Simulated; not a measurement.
# CH₇PSi: a spread of methods and bases, part 2 of 2

Gaussian basis; the settings change from run to run. Earlier steps stand in the parts before.

**7. BHLYP/6-31G***

Set apart from the defaults: D3(BJ) dispersion, the search for lower states set to off.

Input file in.yaml:

```yaml
crystal:
  periodic: [false, false, false]
  atoms:
    - {symbol: C, position_ang: [-1.011422, 0.677609, -0.906142]}
    - {symbol: Si, position_ang: [-0.143721, -0.646638, 0.090983]}
    - {symbol: P, position_ang: [1.255918, 0.329450, 1.570375]}
    - {symbol: H, position_ang: [-1.729046, 0.230130, -1.597781]}
    - {symbol: H, position_ang: [-0.293366, 1.256957, -1.491129]}
    - {symbol: H, position_ang: [-1.550293, 1.365089, -0.250530]}
    - {symbol: H, position_ang: [0.563787, -1.592372, -0.816077]}
    - {symbol: H, position_ang: [-1.129534, -1.427509, 0.888341]}
    - {symbol: H, position_ang: [1.888898, -0.890883, 1.928289]}
    - {symbol: H, position_ang: [2.231679, 0.646869, 0.586774]}
basis:
  gaussian: {orbitals: "6-31G*"}
hamiltonian: {xc: {name: BHLYP}, dispersion: d3bj}
scf: {lower_state_search: off}
```

Command:

```sh
dft run in.yaml --threads 2 --pin off --events-out ev --progress --plain --max-ram 4352MiB
```

The log of the run, shortened:

```text
Functional definition: BHLYP
  name "BHLYP"
  cite "Becke, J. Chem. Phys. 98, 1372 (1993) doi:10.1063/1.464304"
  cite "Becke, Phys. Rev. A 38, 3098 (1988) doi:10.1103/PhysRevA.38.3098"
  cite "Lee, Yang & Parr, Phys. Rev. B 37, 785 (1988) doi:10.1103/PhysRevB.37.785"
[...]
696 factors; integrals over basis functions are off by at most 7.2e-4 eV
[...]
mean field -18315.84627051 eV, -673.0949355148 hartree, gradient 1.9e-6 eV, S^2 0.000000; 0 other end points of the search recorded, 0 dependent functions left out
reference -18315.84642824 eV, -673.0949413112 hartree; 21, 21 occupied and 46, 46 virtual orbitals, 696 factors
Total energy: -18316.15753983 eV, -673.1063744511 hartree
Checks for a lower state left out: stability, starts, cluster_reference, orbital_swaps, neighbouring_geometries, increment
```

Wall time 0.85 s (2 threads of Arm Neoverse V1, shared host).

**8. wB97X/def2-TZVPD**

This run has atoms shaken by 0.08 Å, finite nuclei, high accuracy.

Input file in.yaml:

```yaml
crystal:
  periodic: [false, false, false]
  atoms:
    - {symbol: C, position_ang: [-1.037923, 0.636586, -0.786145]}
    - {symbol: Si, position_ang: [-0.104633, -0.616301, 0.030941]}
    - {symbol: P, position_ang: [1.255346, 0.343186, 1.579489]}
    - {symbol: H, position_ang: [-1.656490, 0.191455, -1.696348]}
    - {symbol: H, position_ang: [-0.345941, 1.264551, -1.481517]}
    - {symbol: H, position_ang: [-1.582102, 1.420632, -0.094057]}
    - {symbol: H, position_ang: [0.473849, -1.711834, -0.874462]}
    - {symbol: H, position_ang: [-1.165316, -1.380570, 1.034030]}
    - {symbol: H, position_ang: [1.901963, -0.850048, 1.982474]}
    - {symbol: H, position_ang: [2.225262, 0.761192, 0.561225]}
basis:
  gaussian: {orbitals: def2-TZVPD, nuclear_model: gaussian}
hamiltonian: {xc: {name: wB97X}}
accuracy: high
output: {forces: true}
```

The command is unchanged.

The log of the run, shortened:

```text
Functional definition: wB97X
  name "wB97X"
  cite "Chai & Head-Gordon, J. Chem. Phys. 128, 084106 (2008) doi:10.1063/1.2834918"
  cite "Becke, J. Chem. Phys. 107, 8554 (1997) doi:10.1063/1.475007"
[...]
  # The coefficients of nought are those of the uniform gas.
[...]
      + exact_x_lr(omega)
[...]
      + integral(e_c_pw_opposite_spin*poly(b97_u_opposite, 1, cos1, cos2, cos3, cos4))
3232 factors; integrals over basis functions are off by at most 3.9e-9 eV
601 factors; integrals over basis functions are off by at most 1.7e-9 eV
[...]
mean field -18317.39769751 eV, -673.1519494054 hartree, gradient 4.6e-8 eV, S^2 0.000000; 0 other end points of the search recorded, 0 dependent functions left out
[...]
reference -18317.39769329 eV, -673.1519492505 hartree; 21, 21 occupied and 165, 165 virtual orbitals, 3232 factors
Total energy: -18317.39769329 eV, -673.1519492505 hartree
Atom 0 at    -1.037923     0.636586    -0.786145 Å, force    -1.398645     3.383802    -3.854742 eV/Å
Atom 1 at    -0.104633    -0.616301     0.030941 Å, force    -0.340376    -3.034819     2.911028 eV/Å
Atom 2 at     1.255346     0.343186     1.579489 Å, force     0.376739     0.220445    -1.148601 eV/Å
Atom 3 at    -1.656490     0.191455    -1.696348 Å, force     0.453979     0.800463     2.407318 eV/Å
Atom 4 at    -0.345941     1.264551    -1.481517 Å, force    -0.712008    -0.690957     1.473850 eV/Å
Atom 5 at    -1.582102     1.420632    -0.094057 Å, force     0.782975    -1.891336    -1.554820 eV/Å
Atom 6 at     0.473849    -1.711834    -0.874462 Å, force    -0.174574     0.814966     0.383066 eV/Å
Atom 7 at    -1.165316    -1.380570     1.034030 Å, force     1.294164     0.700391    -1.268865 eV/Å
Atom 8 at     1.901963    -0.850048     1.982474 Å, force     0.110837     0.052746    -0.179060 eV/Å
Atom 9 at     2.225262     0.761192     0.561225 Å, force    -0.393092    -0.355701     0.830824 eV/Å
Dipole moment:     0.027295     0.083039    -0.309078 e Å
```

Run time: 49 s. Hardware: 2 threads of Arm Neoverse V1, shared host; peak memory 1.3 GiB.

Largest force 5.317 eV/Å, dipole 1.54 D.

**9. CAM-B3LYP/def2-SVP**

Options: a point charge of -1.00 e beside it, relativity set to none.

Input file in.yaml:

```yaml
crystal:
  periodic: [false, false, false]
  atoms:
    - {symbol: C, position_ang: [-1.011422, 0.677609, -0.906142]}
    - {symbol: Si, position_ang: [-0.143721, -0.646638, 0.090983]}
    - {symbol: P, position_ang: [1.255918, 0.329450, 1.570375]}
    - {symbol: H, position_ang: [-1.729046, 0.230130, -1.597781]}
    - {symbol: H, position_ang: [-0.293366, 1.256957, -1.491129]}
    - {symbol: H, position_ang: [-1.550293, 1.365089, -0.250530]}
    - {symbol: H, position_ang: [0.563787, -1.592372, -0.816077]}
    - {symbol: H, position_ang: [-1.129534, -1.427509, 0.888341]}
    - {symbol: H, position_ang: [1.888898, -0.890883, 1.928289]}
    - {symbol: H, position_ang: [2.231679, 0.646869, 0.586774]}
basis:
  gaussian: {orbitals: def2-SVP, point_charges: [{charge: -1.00, position_ang: [5.819, 0.802, -0.117]}]}
hamiltonian: {xc: {name: CAM-B3LYP}, pseudopotentials: {relativity: none}}
```

Same command.

The log of the run, shortened:

```text
Functional definition: CAM-B3LYP
  name "CAM-B3LYP"
  cite "Yanai, Tew & Handy, Chem. Phys. Lett. 393, 51 (2004) doi:10.1016/j.cplett.2004.06.011"
  cite "Iikura, Tsuneda, Yanai & Hirao, J. Chem. Phys. 115, 3540 (2001) doi:10.1063/1.1383587"
  cite "Becke, Phys. Rev. A 38, 3098 (1988) doi:10.1103/PhysRevA.38.3098"
  cite "Lee, Yang & Parr, Phys. Rev. B 37, 785 (1988) doi:10.1103/PhysRevB.37.785"
  cite "Vosko, Wilk & Nusair, Can. J. Phys. 58, 1200 (1980) doi:10.1139/p80-159"
[...]
  # Exact exchange under (alpha + beta erf(omega r))/r, Becke's under what is left of 1/r.
[...]
967 factors; their error is unknown
320 factors; integrals over basis functions are off by at most 1.3e-5 eV
[...]
mean field -18311.09755370 eV, -672.9204233909 hartree, gradient 1.3e-5 eV, S^2 0.000000; 0 other end points of the search recorded, 0 dependent functions left out
reference -18311.09767406 eV, -672.9204278140 hartree; 21, 21 occupied and 64, 64 virtual orbitals, 967 factors
Total energy: -18311.09767406 eV, -672.9204278140 hartree
```

It took 1.2 s on 2 threads of Arm Neoverse V1, shared host.

**10. r2SCAN50/pcseg-2**

Set apart from the defaults: D4 dispersion, relativity set to none.

in.yaml, as its differences from that of step 9:

```diff
@@ -14,3 +14,4 @@
 basis:
-  gaussian: {orbitals: def2-SVP, point_charges: [{charge: -1.00, position_ang: [5.819, 0.802, -0.117]}]}
-hamiltonian: {xc: {name: CAM-B3LYP}, pseudopotentials: {relativity: none}}
+  gaussian: {orbitals: pcseg-2}
+hamiltonian: {xc: {name: r2SCAN50}, dispersion: d4, pseudopotentials: {relativity: none}}
+output: {forces: true}
```

The command is unchanged.

The log of the run, shortened:

```text
Functional definition: r2SCAN50
  name "r2SCAN50"
  cite "Bursch, Neugebauer, Ehlert & Grimme, J. Chem. Phys. 156, 134105 (2022) doi:10.1063/5.0086040"
  cite "Furness, Kaplan, Ning, Perdew & Sun, J. Phys. Chem. Lett. 11, 8208 (2020) doi:10.1021/acs.jpclett.0c02405"
  cite "Furness, Kaplan, Ning, Perdew & Sun, J. Phys. Chem. Lett. 11, 9248 (2020) doi:10.1021/acs.jpclett.0c03077"
  parent r2scan
[...]
1171 factors; their error is unknown
[...]
mean field -18316.23317013 eV, -673.1091538135 hartree, gradient 3.3e-5 eV, S^2 0.000000; 0 other end points of the search recorded, 0 dependent functions left out
[...]
reference -18316.23318037 eV, -673.1091541898 hartree; 21, 21 occupied and 175, 175 virtual orbitals, 1171 factors
Total energy: -18316.29606989 eV, -673.1114653371 hartree
Atom 0 at    -1.011422     0.677609    -0.906142 Å, force    -0.043239     0.070309    -0.061670 eV/Å
Atom 1 at    -0.143721    -0.646638     0.090983 Å, force    -0.103171    -0.026042    -0.033620 eV/Å
Atom 2 at     1.255918     0.329450     1.570375 Å, force     0.253302    -0.287725    -0.273370 eV/Å
Atom 3 at    -1.729046     0.230130    -1.597781 Å, force     0.224857     0.142093     0.216667 eV/Å
Atom 4 at    -0.293366     1.256957    -1.491129 Å, force    -0.223980    -0.179576     0.181238 eV/Å
Atom 5 at    -1.550293     1.365089    -0.250530 Å, force     0.168003    -0.217758    -0.202815 eV/Å
Atom 6 at     0.563787    -1.592372    -0.816077 Å, force    -0.101967     0.163361     0.153801 eV/Å
Atom 7 at    -1.129534    -1.427509     0.888341 Å, force     0.157682     0.125567    -0.134291 eV/Å
Atom 8 at     1.888898    -0.890883     1.928289 Å, force    -0.135739     0.240022    -0.041320 eV/Å
Atom 9 at     2.231679     0.646869     0.586774 Å, force    -0.195749    -0.030250     0.195380 eV/Å
Dipole moment:    -0.035395    -0.013968    -0.214548 e Å
```

It took 6.5 s on 2 threads of Arm Neoverse V1, shared host; peak memory 0.43 GiB.

Largest force 0.471 eV/Å, dipole 1.05 D.

**11. All runs side by side**

| level | charge | multiplicity | geometry | functions | energy (eV) | time |
| --- | --- | --- | --- | --- | --- | --- |
| revPBE0/6-31++G** | 0 | 1 | relaxed | 107 | -18313.716 | 3.9 s |
| CAM-B3LYP/aug-cc-pVDZ | 0 | 1 | relaxed | 140 | -18317.242 | 2 s |
| wB97/def2-TZVPP | 0 | 1 | relaxed | 213 | -18318.161 | 6.5 s |
| B2GP-PLYP/6-31++G** | 0 | 1 | relaxed | 107 | -18305.499 | 2.8 s |
| r2SCANh/6-31G | 0 | 1 | relaxed | 49 | -18312.366 | 2.2 s |
| BHLYP/6-31G* | 0 | 1 | relaxed | 67 | -18316.158 | 0.85 s |
| wB97X/def2-TZVPD | 0 | 1 | shaken | 186 | -18317.398 | 49 s |
| CAM-B3LYP/def2-SVP | 0 | 1 | relaxed, point charge | 85 | -18311.098 | 1.2 s |
| r2SCAN50/pcseg-2 | 0 | 1 | relaxed | 196 | -18316.296 | 6.5 s |

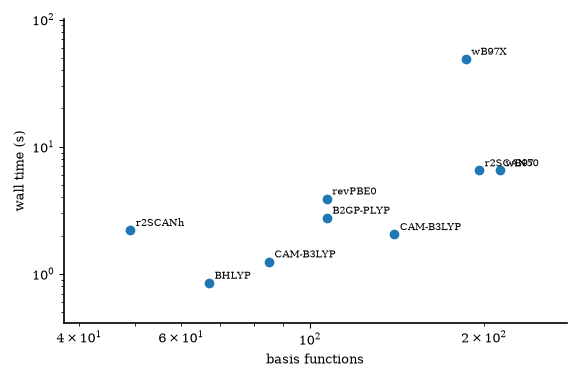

Wall time against the number of basis functions (shared host).

**12. Results**

What follows sums up all 2 parts.

| quantity | value |
| --- | --- |
| runs | 9 |
| quickest | BHLYP/6-31G*, 0.85 s |
| slowest | wB97X/def2-TZVPD, 49 s |
| spread of total energies, same state and geometry | 12.7 eV |
| dipole, same state and geometry | 1.04 to 1.56 D |

In words: Run time spans a factor of 58, from BHLYP/6-31G* to wB97X/def2-TZVPD. The jobs differ in tasks and options as well as level. Total energies at one charge and spin differ by 13 eV between levels, so only differences within one level mean anything. At the PBE0-D4/def2-TZVP geometry and in the same state, runs without warnings or point charges leave forces up to 0.72 eV/Å (r2SCANh/6-31G), against 5.3 eV/Å where the atoms were moved. At that geometry and state the dipole changes by 50 % between the lowest and highest value.
